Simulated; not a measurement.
## Magnetic state of VCl2O from several starts

A self-consistent run ends on one state, which hangs on the start. Several orders of VCl2O are therefore started and their energies compared.

Method: PBEsol with U = 4.16 eV on V d; plane-wave spin-polarised DFT, collinear, default PAW files, self-consistent single point.

## 1. Starting point

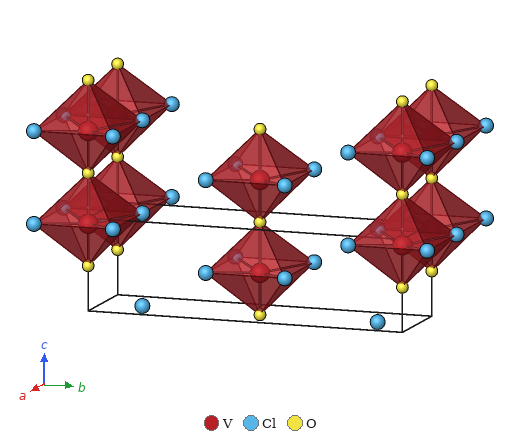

Start, viewed slightly off an axis; vanadium red, chlorine blue, oxygen yellow. 1×1×2 cells are drawn. This picture shows the conventional cell, with its axes. Bonds to atoms that aren't drawn are left out. Some periodic images of atoms are drawn too.

## 2. Run 1 (ferro +)

The first start has every moment pointing the same way.

The input, input.yaml:

```yaml
crystal:
  lattice:
    - [-1.7515300293, 6.5864091729, 1.8697850539]
    - [1.7515300293, -6.5864091729, 1.8697850539]
    - [1.7515300293, 6.5864091729, -1.8697850539]
  atoms:
    - { symbol: V, position: [0.93799675, 0.93799675, 0.0], spin: 2.0 }
    - { symbol: Cl, position: [0.86982775, 0.495453, 0.37437475] }
    - { symbol: Cl, position: [0.12107825, 0.495453, 0.62562525] }
    - { symbol: O, position: [0.486412, 0.486412, 0.0] }
magnetization:
  spin_polarized: true
kpoints:
  mp_grid: { grid: [10, 10, 10] }
hamiltonian:
  xc: pbesol
  hubbard: { sites: [{ species: V, l: d, u_eff: 4.16 }] }
scf:
  occupations: { method: fermi_dirac, width: 0.02 }
checkpoint:
  write: ground.run
  compress: false
  write_wavefunctions: false
  write_every: 100000
output:
  write_density: true
  write_potential: true
  elf: true
  volumetric_format: npy
```

Run with:

```bash
> dft run input.yaml --threads 2 --pin off --max-ram 5120MiB --backend cpu --events-out ev --progress --plain --runs-dir out
```

Numbers of over 12 decimals in the logs are rounded to 6 here.

Log:

```text
basis.fft_grid_basis auto: the FFT boxes are laid along the combinations [[1, 1, 0], [0, 1, 0], [0, 1, 1]] of the cell's own vectors, 3.740, 7.067 and 3.503 Å long. The dense box has 25×48×24 points. Along the cell's own vectors, as sized, it would have 48×48×48, 3.84 times as many. Of the 4 symmetry operations that the crystal satisfies within crystal.symmetry.tolerance (time reversal apart; of a slab, those that ke [...]
V: projections on atomic orbitals take those of the free atom [Ne] 3s2 3p6 3d3 4s2, of charge +0.00 (hamiltonian.pseudopotentials.projection_atoms); the dataset's partial waves leave at most 5.8e-7 of an orbital's norm unspanned inside its sphere
Cl: projections on atomic orbitals take those of the free atom [Ne] 3s2 3p5, of charge +0.00 (hamiltonian.pseudopotentials.projection_atoms); the dataset's partial waves leave at most 2.1e-7 of an orbital's norm unspanned inside its sphere
O: projections on atomic orbitals take those of the free atom [He] 2s2 2p4, of charge +0.00 (hamiltonian.pseudopotentials.projection_atoms); the dataset's partial waves leave at most 1.9e-8 of an orbital's norm unspanned inside its sphere
Engine: dft, aarch64-unknown-linux-gnu
Pseudopotentials: kind: paw
Pseudopotential: V, paw, valence charge 13, recommended cutoff 420 eV (normal), V.paw
Pseudopotential: Cl, paw, valence charge 7, recommended cutoff 420 eV (normal), Cl.paw
Pseudopotential: O, paw, valence charge 6, recommended cutoff 420 eV (normal), O.paw
Functional definition: PBEsol
  exchange = pbesol_x
  correlation = pbesol_c
Crystal: 4 atoms, lattice volume = 86.282 Å³
Basis set: ecut = 420 eV, 1693 PW (Γ), FFT grids on a1+a2, a2, a2+a3
Bands: 22, of which v1, the nominal top of the filled ones, is band 17 counted from 1 (16 counted from 0)
Symmetry: 4 space group operations
Space group: Imm2 (ITA 44), of the structure as read, at distance tolerance 4.4e-5 Å
Magnetic group: BNS 44.229 (UNI 327), of the structure as read, at distance tolerance 4.4e-5 Å
k-points: 171 of 1000 (time reversal used)
Non-local potential: V, projectors of the file, l = 0: 3, l = 1: 2, l = 2: 3, l = 3: 1
Non-local potential: Cl, projectors of the file, l = 0: 2, l = 1: 2, l = 2: 2
Non-local potential: O, projectors of the file, l = 0: 2, l = 1: 2, l = 2: 1
PAW form: soft (Blöchl's): semilocal exchange-correlation on the pseudo side does not see the compensation charge
PAW frozen core: V, regenerated for the run's functional, and the local potential with it (the file was generated under x = pbe(κ = 0.804, μ = 0.219515), c = pbe(β = 0.066725))
PAW frozen core: Cl, regenerated for the run's functional, and the local potential with it (the file was generated under x = pbe(κ = 0.804, μ = 0.219515), c = pbe(β = 0.066725))
PAW frozen core: O, regenerated for the run's functional, and the local potential with it (the file was generated under x = pbe(κ = 0.804, μ = 0.219515), c = pbe(β = 0.066725))
PAW one-centre angular grid: V, 590 points (default); XC on 64 Gauss nodes
PAW one-centre angular grid: Cl, 110 points (default); XC on 64 Gauss nodes
PAW one-centre angular grid: O, 110 points (default); XC on 64 Gauss nodes
Initial density: superposition of atomic densities (chi_scale 0.1, normalization cell, long waves kept (reshape's long-wave potential 0.11 eV rms))
Starting moments: Σ|m| = 2 μB on 1 of 4 sites
Initial wavefunctions: pseudopotential atomic-orbital guess
Functional: x = pbesol(κ = 0.804, μ = 0.123457), c = pbesol(β = 0.046)
SCF iter   1: F=—  HF=-5568.002067 eV  |F-HF|=—  |Δ(HF+E_count)|=         —  Δρ=4.83e-2 (↑4.83e-2 ↓3.72e-2)  dr2=7.98e0  dr2_m=4.57e-1  M=1.000 μB ∫|m|=2.901 μB  β_m=0.30  ethr=3.10e-3  ⟨swp⟩=6.4  Hψ=35812  notcnv=0
preconditioner: auto → Resta (q_TF=auto, 2.324 Å⁻¹)  ε∞=5.8  [insulator: Δε(μ)=0.212 eV  Ē_g=9.120 eV  σ=0.020 eV  W_gap=0.99  n_scr=20 (ndim 8)  ℏωp=20.0 eV  f_vac=0.152  D(μ)=0.01/eV (n_scr^D=0)  ε∞_Penn≈5.8]
spin=Collinear: Resta preconditioning applied to the charge; magnetization (m = ρ↑ − ρ↓) channel mixes plain (no charge-response kernel on spin).
SCF iter   2: F=—  HF=-5567.686547 eV  |F-HF|=—  |Δ(HF+E_count)|=   3.16e-1  Δρ=3.78e-2 (↑3.78e-2 ↓2.23e-2)  dr2=1.28e0  dr2_m=4.19e-1  M=1.000 μB ∫|m|=2.166 μB  β_m=0.30  ethr=3.10e-3  ⟨swp⟩=3.1  Hψ=18627  notcnv=0  defer=283
SCF iter   3: F=—  HF=-5567.821661 eV  |F-HF|=—  |Δ(HF+E_count)|=   1.35e-1  Δρ=2.27e-2 (↑2.27e-2 ↓1.49e-2)  dr2=3.98e-1  dr2_m=1.94e-1  M=1.000 μB ∫|m|=2.242 μB  β_m=0.30  ethr=3.10e-3  ⟨swp⟩=2.4  Hψ=12596  notcnv=0  defer=283
SCF iter   4: F=—  HF=-5567.898145 eV  |F-HF|=—  |Δ(HF+E_count)|=   7.65e-2  Δρ=1.34e-2 (↑1.34e-2 ↓1.12e-2)  dr2=8.24e-2  dr2_m=1.03e-1  M=1.000 μB ∫|m|=2.209 μB  β_m=0.30  ethr=1.21e-3  ⟨swp⟩=2.8  Hψ=16216  notcnv=0  defer=339
SCF iter   5: F=—  HF=-5567.978995 eV  |F-HF|=—  |Δ(HF+E_count)|=   8.08e-2  Δρ=1.04e-2 (↑1.04e-2 ↓8.84e-3)  dr2=2.65e-2  dr2_m=6.80e-2  M=1.000 μB ∫|m|=2.104 μB  β_m=0.30  ethr=2.50e-4  ⟨swp⟩=2.2  Hψ=11860  notcnv=0  defer=339
SCF iter   6: F=—  HF=-5568.034504 eV  |F-HF|=—  |Δ(HF+E_count)|=   5.55e-2  Δρ=7.89e-3 (↑5.82e-3 ↓7.89e-3)  dr2=2.22e-2  dr2_m=3.34e-2  M=1.000 μB ∫|m|=2.103 μB  β_m=1.00  ethr=8.04e-5  ⟨swp⟩=2.3  Hψ=13080  notcnv=0  defer=339
SCF iter   7: F=—  HF=-5568.066159 eV  |F-HF|=—  |Δ(HF+E_count)|=   3.17e-2  Δρ=1.93e-3 (↑1.93e-3 ↓1.37e-3)  dr2=1.20e-3  dr2_m=1.92e-3  M=1.000 μB ∫|m|=2.034 μB  β_m=0.30  ethr=6.73e-5  ⟨swp⟩=2.6  Hψ=15190  notcnv=0  defer=342
SCF iter   8: F=—  HF=-5568.082378 eV  |F-HF|=—  |Δ(HF+E_count)|=   1.62e-2  Δρ=2.08e-3 (↑1.01e-3 ↓2.08e-3)  dr2=1.39e-3  dr2_m=1.85e-3  M=1.000 μB ∫|m|=2.006 μB  β_m=0.30  ethr=3.62e-6  ⟨swp⟩=2.0  Hψ=14479  notcnv=0  defer=342
Mixer restart at iter 8: flushing history
spin-set hold released at iteration 8 (site moments contracting): the magnetisation degrees of freedom join the quasi-Newton model from the next iteration; the mixer history was flushed
SCF iter   9: F=—  HF=-5568.091162 eV  |F-HF|=—  |Δ(HF+E_count)|=   8.78e-3  Δρ=2.62e-3 (↑2.62e-3 ↓1.51e-3)  dr2=1.44e-3  dr2_m=3.33e-3  M=1.000 μB ∫|m|=1.958 μB  β_m=0.65  ethr=3.62e-6  ⟨swp⟩=2.0  Hψ=11003  notcnv=0  defer=342
SCF iter  10: F=—  HF=-5568.102273 eV  |F-HF|=—  |Δ(HF+E_count)|=   1.11e-2  Δρ=2.12e-3 (↑1.69e-3 ↓2.12e-3)  dr2=3.06e-4  dr2_m=2.80e-3  M=1.000 μB ∫|m|=1.896 μB  β_m=0.82  ethr=3.62e-6  ⟨swp⟩=2.1  Hψ=14287  notcnv=0  defer=342
SCF iter  11: F=—  HF=-5568.110525 eV  |F-HF|=—  |Δ(HF+E_count)|=   8.25e-3  Δρ=2.32e-3 (↑2.32e-3 ↓5.81e-4)  dr2=3.39e-3  dr2_m=1.49e-3  M=1.000 μB ∫|m|=1.758 μB  β_m=0.91  ethr=9.27e-7  ⟨swp⟩=2.6  Hψ=16262  notcnv=0  defer=342
SCF iter  12: F=—  HF=-5568.111627 eV  |F-HF|=—  |Δ(HF+E_count)|=   1.10e-3  Δρ=9.46e-4 (↑6.33e-4 ↓9.46e-4)  dr2=1.16e-3  dr2_m=2.15e-4  M=1.000 μB ∫|m|=1.710 μB  β_m=0.82  ethr=9.27e-7  ⟨swp⟩=2.9  Hψ=17403  notcnv=0  defer=342
SCF iter  13: F=—  HF=-5568.111678 eV  |F-HF|=—  |Δ(HF+E_count)|=   5.09e-5  Δρ=2.43e-4 (↑2.43e-4 ↓1.56e-4)  dr2=2.14e-5  dr2_m=2.94e-5  M=1.000 μB ∫|m|=1.678 μB  β_m=0.91  ethr=9.27e-7  ⟨swp⟩=2.0  Hψ=14779  notcnv=0  defer=342
SCF iter  14: F=—  HF=-5568.111743 eV  |F-HF|=—  |Δ(HF+E_count)|=   6.43e-5  Δρ=1.24e-4 (↑1.24e-4 ↓8.15e-5)  dr2=3.15e-5  dr2_m=2.24e-6  M=1.000 μB ∫|m|=1.663 μB  β_m=0.96  ethr=6.49e-8  ⟨swp⟩=2.0  Hψ=12669  notcnv=0  defer=342
SCF iter  15: F=—  HF=-5568.111743 eV  |F-HF|=—  |Δ(HF+E_count)|=   4.26e-7  Δρ=1.76e-5 (↑1.76e-5 ↓9.29e-6)  dr2=2.97e-7  dr2_m=8.61e-8  M=1.000 μB ∫|m|=1.664 μB  β_m=0.98  ethr=6.49e-8  ⟨swp⟩=2.6  Hψ=11933  notcnv=0  defer=342
SCF iter  16: F=—  HF=-5568.111743 eV  |F-HF|=—  |Δ(HF+E_count)|=   2.34e-7  Δρ=5.93e-6 (↑5.93e-6 ↓4.84e-6)  dr2=1.17e-7  dr2_m=1.82e-9  M=1.000 μB ∫|m|=1.663 μB  β_m=0.99  ethr=3.03e-10  ⟨swp⟩=9.4  Hψ=27249  notcnv=0
SCF iter  17: F=-5568.111743 eV  HF=-5568.111743 eV  |F-HF|=1.85e-8  |Δ(HF+E_count)|=   3.58e-9  Δρ=3.17e-6 (↑3.17e-6 ↓1.35e-6)  dr2=1.94e-8  dr2_m=8.11e-10  M=1.000 μB ∫|m|=1.663 μB  ethr=3.03e-10  ⟨swp⟩=2.0  Hψ=13683  notcnv=0
SCF 1 converged in 17 iterations: F = -5568.111743 eV  dr2 = 1.94e-8
  greatest PAW one-centre occupation: 1.000 electrons in one spin orbital (limit 2), on the V atom at site 0 (counted from 0), in its partial waves of l = 0
SCF converged after 17 iterations
Magnetization: 1.0000 μB (17.0000 up, 16.0000 down)
Absolute magnetization: 1.6631 μB (∫|ρ↑−ρ↓|, with the PAW one-centre terms)
Spin contamination: 0.0606 ħ² per cell (⟨S²⟩ above its minimum at these occupations)
Per-site moments (μB) at R_I (Å): [(0.854305, 0.696602), (-0.042699, 0.997919), (-0.042699, 0.997919), (-0.184336, 0.696602)]
Free energy (F): -5568.111743 eV
Harris-Foulkes:  -5568.111743 eV  (|F-HF|=1.85e-8)
Internal energy: -5568.111743 eV  (E = F + TS)
E sigma→0 (E₀):  -5568.111743 eV
Fermi energy:    2.988915 eV
--- Per-component energies (eV) ---
  E_band       = -409.059508
  E_kinetic    = 824.998247
  E_local      = -3478.243341  (includes V_loc(G=0)·N_el)
  E_nonlocal   = 58.656935
  E_hartree    = 1452.336780
  E_xc         = -411.158099
  E_vxc        = -496.833301  (∫ρ·V_xc dr)
  E_hubbard    = 3.403558  (on-site DFT+U / exact-exchange correction)
  E_vhub       = -0.023990  (the Hubbard potential's part of the band-sum identity)
  E_paw        = -2519.140365  (= ΣΔE_a)
  E_vpaw       = -222.284005  (= ΣTr[D̂ρ^β])
  E_aug_tail   = 0.002889  (compensation charges beyond the density's cutoff)
  E_ewald      = -1499.310177
  E_core_change = 0.341831  (= ΣΔE_core)
  E_smearing   = -0.000000  (= −TS)
  E_closure    = -0.000000  (closes the sum)
  Σ components = -5568.111743   (vs F -5568.111743, Δ=0.00e0)
--- Band table (eV; the first three rows and the last of 342) ---
  k-point 0 ↑: bands = [... 13 lower, 1.2673, 1.6269, 1.7315, 2.0049, 3.9182, 4.2847, 5.3272, 5.5769, ... 1 higher]
  k-point 1 ↑: bands = [... 13 lower, 1.2889, 1.5971, 1.7675, 1.9871, 3.9294, 4.2567, 5.3804, 5.5039, ... 1 higher]
  k-point 2 ↑: bands = [... 13 lower, 1.3135, 1.5185, 1.8034, 1.9232, 4.0060, 4.1819, 5.3935, 5.4580, ... 1 higher]
  k-point 170 ↓: bands = [... 13 lower, 1.5771, 1.6056, 1.8408, 5.1554, 5.4297, 5.7091, 6.3326, 6.5560, ... 1 higher]
Occupation matrices written to <dir>
```

The job ended after 67 s (2 threads of Arm Neoverse V1, shared host; peak memory 0.81 GiB; 2.2 min of CPU time).

The column dr2 measures how far the density is from self-consistency, as an energy; F and HF (Harris–Foulkes) agree once it is small.

Site moment by atom:

```
atom  site moment (μB)
  V1             0.854
 Cl2            -0.043
 Cl3            -0.043
  O4            -0.184
```

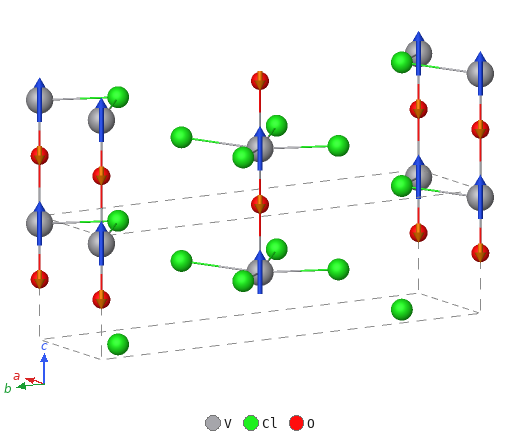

Site moment as arrows, the longest 0.854 μB. Up and down stand for the sign. Arrows give size and sign along the axis of quantisation, drawn up and down the page. Each arrow also spans its atom, so small moments look longer than they are. The two directions have two colours. Bonds to atoms that aren't drawn are left out. 1×1×2 conventional cells are drawn. Some periodic images of atoms are drawn too.

The run ends ferromagnetic, with moments up to 0.854 μB.

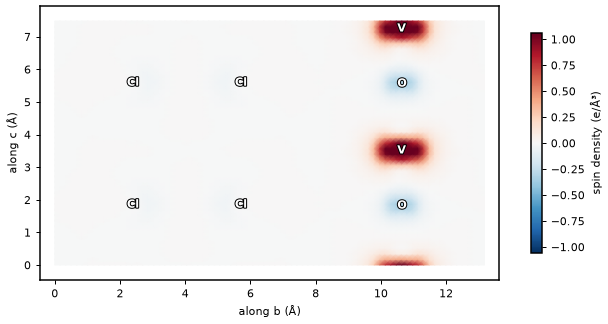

Spin density in the bc plane of the conventional cell at fractional x = 0.000, with atoms of V and Cl and O within 0.2 Å of it. The map starts off the cell's origin, so that atoms lie inside it.

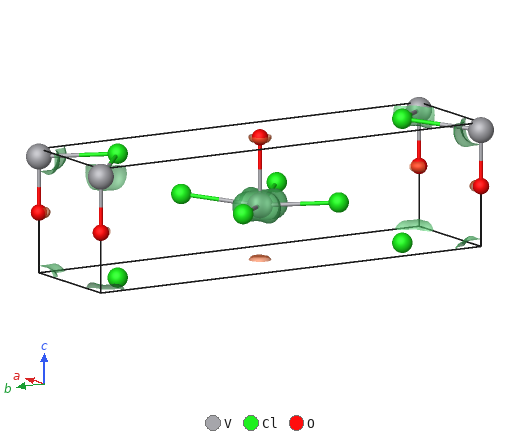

Surfaces of spin density = ±0.28 e/Å³, which hold about 50 % of the integral of its size. The two colours are the two signs. Bonds to atoms that aren't drawn are left out.

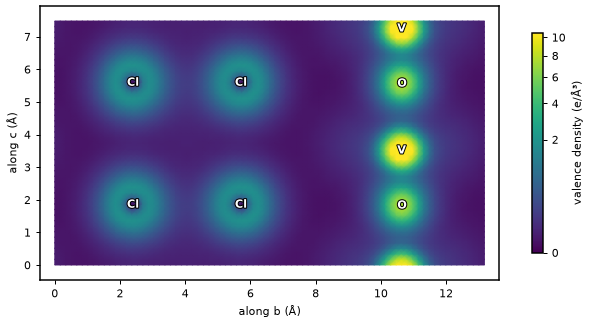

Valence density in the bc plane of the conventional cell at fractional x = 0.000, with atoms of V and Cl and O within 0.2 Å of it. It is the smooth field of the valence electrons, not physical close to the nuclei. The map starts off the cell's origin, so that atoms lie inside it. The colour scale is stretched toward low values.

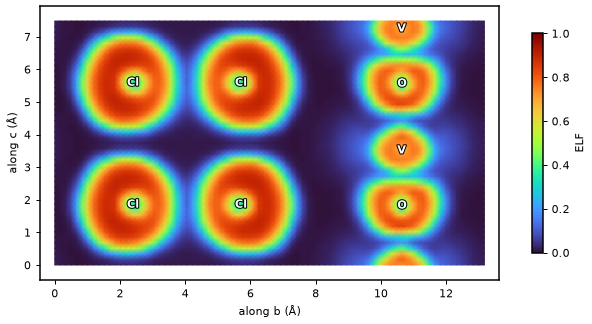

ELF in the bc plane of the conventional cell at fractional x = 0.000, with atoms of V and Cl and O within 0.2 Å of it. It is the smooth field of the valence electrons, not physical close to the nuclei. The map starts off the cell's origin, so that atoms lie inside it.

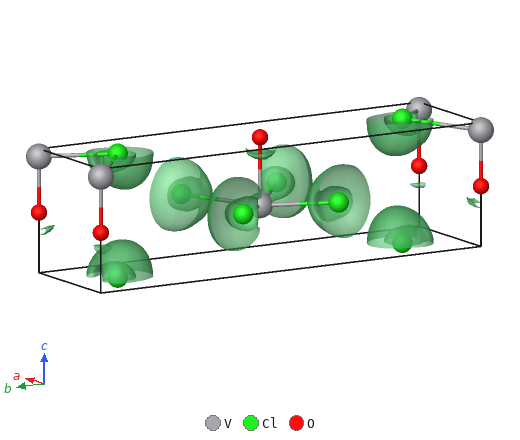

Surface of ELF = 0.82. Bonds to atoms that aren't drawn are left out.

## 3. Run 2 (antiferro q=(0,1/2,0) +−)

Wavevectors q are in fractions of the reciprocal vectors of the first cell as typed.

Opposed moments come next; the k mesh has the same density, so that energies compare.

The shells start from the occupation matrices of the lowest run so far, in the hope that the orders share one orbital state.

This order needs a doubled cell of 8 atoms.

The input, input.yaml:

```yaml
crystal:
  lattice:
    - [-1.7515300293, 6.5864091729, 1.8697850539]
    - [3.5030600586, -13.1728183458, 3.7395701078]
    - [1.7515300293, 6.5864091729, -1.8697850539]
  atoms:
    - { symbol: V, position: [0.93799675, 0.468998375, 0.0], spin: 2.0 }
    - { symbol: V, position: [0.93799675, 0.968998375, 0.0], spin: -2.0 }
    - { symbol: Cl, position: [0.86982775, 0.2477265, 0.37437475] }
    - { symbol: Cl, position: [0.86982775, 0.7477265, 0.37437475] }
    - { symbol: Cl, position: [0.12107825, 0.2477265, 0.62562525] }
    - { symbol: Cl, position: [0.12107825, 0.7477265, 0.62562525] }
    - { symbol: O, position: [0.486412, 0.243206, 0.0] }
    - { symbol: O, position: [0.486412, 0.743206, 0.0] }
magnetization:
  spin_polarized: true
kpoints:
  mp_grid: { grid: [10, 5, 10] }
hamiltonian:
  xc: pbesol
  hubbard:
    occupation_matrices:
      a0_more:
        matrix:
          - [0.3712, 0.0, 0.0, 0.0065, 0.0]
          - [0.0, 0.3252, 0.0, 0.0, 0.0]
          - [0.0, 0.0, 0.3129, 0.0, 0.0]
          - [0.0065, 0.0, 0.0, 0.993, 0.0]
          - [0.0, 0.0, 0.0, 0.0, 0.3047]
      a0_less:
        matrix:
          - [0.3068, 0.0, 0.0, -0.0067, 0.0]
          - [0.0, 0.1908, 0.0, 0.0, 0.0]
          - [0.0, 0.0, 0.1875, 0.0, 0.0]
          - [-0.0067, 0.0, 0.0, 0.0487, 0.0]
          - [0.0, 0.0, 0.0, 0.0, 0.2432]
    sites:
      - { site: 0, l: d, u_eff: 4.16, starting_ns: [{ spin: up, occupation_matrix: a0_more }, { spin: down, occupation_matrix: a0_less }] }
      - { site: 1, l: d, u_eff: 4.16, starting_ns: [{ spin: up, occupation_matrix: a0_less }, { spin: down, occupation_matrix: a0_more }] }
scf:
  occupations: { method: fermi_dirac, width: 0.02 }
  lower_state_search: "off"
checkpoint:
  write: ground.run
  compress: false
  write_wavefunctions: false
  write_every: 100000
```

Log:

```text
[...]
Crystal: 8 atoms, lattice volume = 172.563 Å³
Basis set: ecut = 420 eV, 3395 PW (Γ), FFT grids on a1+a2+a3, −a1+a3, a3
Bands: 43, of which v1, the nominal top of the filled ones, is band 33 counted from 1 (32 counted from 0)
Symmetry: 2 space group operations
[...]
k-points: 141 of 500 (time reversal used)
[...]
Starting moments: Σ|m| = 4 μB on 2 of 8 sites
Starting magnetic order: antiferromagnet; a translation exchanges its spin sublattices: spin-degenerate at every k-point
[...]
SCF iter   1: F=—  HF=-11136.962857 eV  |F-HF|=—  |Δ(HF+E_count)|=         —  Δρ=3.87e-2 (↑3.87e-2 ↓3.87e-2)  dr2=1.08e1  dr2_m=9.73e-1  M=0.000 μB ∫|m|=3.881 μB  β_m=0.30  ethr=3.10e-3  ⟨swp⟩=6.7  Hψ=24335  notcnv=0
[...]
SCF iter  16: F=-11136.206492 eV  HF=-11136.206492 eV  |F-HF|=2.74e-9  |Δ(HF+E_count)|=   8.80e-8  Δρ=1.27e-6 (↑1.27e-6 ↓1.27e-6)  dr2=5.58e-9  dr2_m=1.29e-9  M=0.000 μB ∫|m|=3.041 μB  ethr=1.52e-10  ⟨swp⟩=2.5  Hψ=11424  notcnv=0
SCF 1 converged in 16 iterations: F = -11136.206492 eV  dr2 = 5.58e-9
[...]
SCF converged after 16 iterations
Magnetization: 0.0000 μB (33.0000 up, 33.0000 down)
Absolute magnetization: 3.0389 μB (∫|ρ↑−ρ↓|, with the PAW one-centre terms)
[...]
Per-site moments (μB) at R_I (Å): [(0.814630, 0.696602), (-0.814630, 0.696602), (-3.4479975970130355e-5, 0.997919), (3.447997597017283e-5, 0.997919), (-3.447997597019412e-5, 0.997919), (3.4479975970201364e-5, 0.997919), (-0.134528, 0.696602), (0.134528, 0.696602)]
Free energy (F): -11136.206492 eV
[...]
Internal energy: -11136.206492 eV  (E = F + TS)
E sigma→0 (E₀):  -11136.206492 eV
Fermi energy:    3.174725 eV
[...]
--- Specified on-site occupations, and those of the state reported ---
  electrons in the specified blocks: 6.5680 specified, 6.5630 found
  site 0 (l=d) ↑: largest change of an orbital's occupation 0.0157; electrons 2.3070 specified, 2.2722 found; spectral distance 0.0193
  site 1 (l=d) ↓: largest change of an orbital's occupation 0.0157; electrons 2.3070 specified, 2.2722 found; spectral distance 0.0193
[...]
Occupation matrices written to <dir>
```

Elapsed: 93 s, on 2 threads; peak memory 1.6 GiB; 3.1 min of CPU time.

Site moment by atom:

```
atom  site moment (μB)
  V1             0.815
  V2            -0.815
 Cl3             0.000
 Cl4             0.000
 Cl5             0.000
 Cl6             0.000
  O7            -0.135
  O8             0.135
```

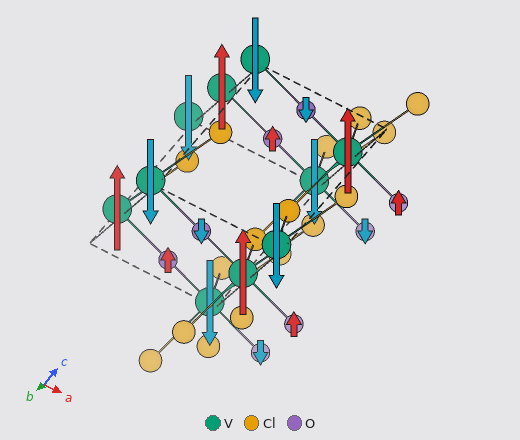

Site moment as arrows, the longest 0.815 μB. Up and down stand for the sign. Arrows give size and sign along the axis of quantisation, drawn up and down the page. Each arrow also spans its atom, so small moments look longer than they are. The two directions have two colours. Some periodic images of atoms are drawn too.

The run ends antiferromagnetic, with moments up to 0.815 μB, 2.12 meV an atom above the first run in free energy.

(Part 1 of 2 ends here.)

[Logs and program files are shortened in this print: banners, set-up blocks, solver, clock and traceback lines can be left out without a mark of their own.]

[Logs are printed without paths, hosts, clocks, repeated set-up lines and the standing remarks that a program may print on its own settings, such as how far it seeks lower states.]

[Hosts, paths, dates, database ids (printed as entryN), source tags and the programs' standing remarks are cut or masked in the printed files.]

[Where a cell is said to come from a database of computed structures, the database is the Materials Project.]
